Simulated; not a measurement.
# TiO₂: n-type power factor against doping

TiO₂ (space group I4/m, No. 87); a = 8.665 Å and c = 3.761 Å, at 600 K. The bands were computed in the unnamed code with r²SCAN on 8 × 8 × 8 k-points. Transport follows from them with one relaxation time τ for all states and with bands that stay as they are when carriers are added. The cell was relaxed with PBEsol.

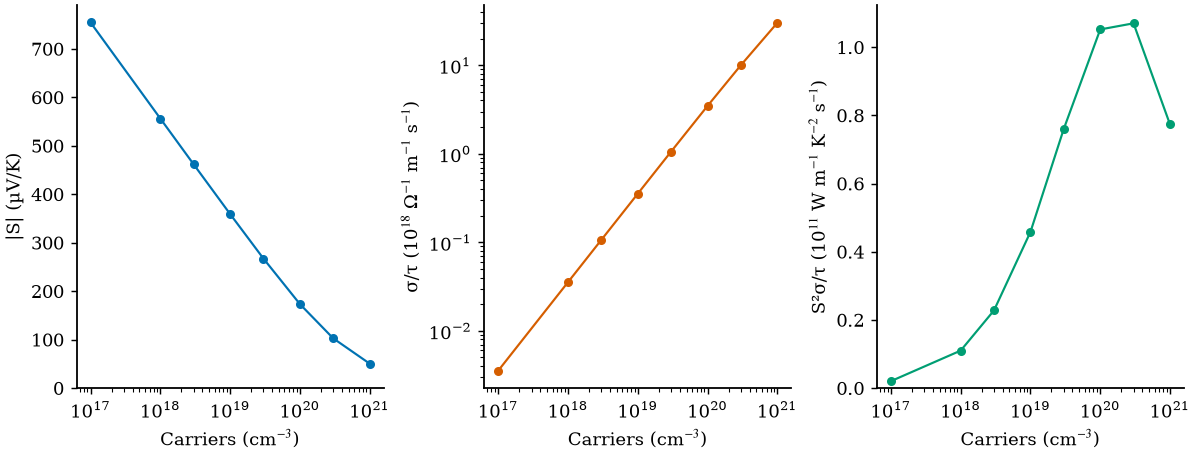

|S| falls with doping while the conductivity rises, so their combination S²σ has a best doping. Of the dopings shown, 3 × 10²⁰ cm⁻³ gives the largest S²σ/τ, 1.07 × 10¹¹ W m⁻¹ K⁻² s⁻¹, with |S| = 103 µV/K. To turn this into a power factor one needs τ, which these bands don't give: with τ = 10 fs it would be 11 µW cm⁻¹ K⁻². Whether the crystal can be doped that far is another question. This is not the usual form of TiO₂, which has the space group P4₂/mnm.

Measured cost of this study's runs, whether or not they are used above (unnamed code, r2SCAN, TiO2, 12 atoms, k-mesh 8×8×8, cutoff 600 eV), all on 4 threads of Arm Neoverse V1, shared host:

| run | dense mesh | wall time |
| --- | --- | --- |
| SCF | – | 41 s |
| SCF, dense-mesh levels and bands, from a saved state | 8×8×8 | 47 s |
| SCF and states at listed k-points, from a saved state | – | 70 s |

Each time is that of one step. Some steps read the files of earlier runs, which need not all be listed here.
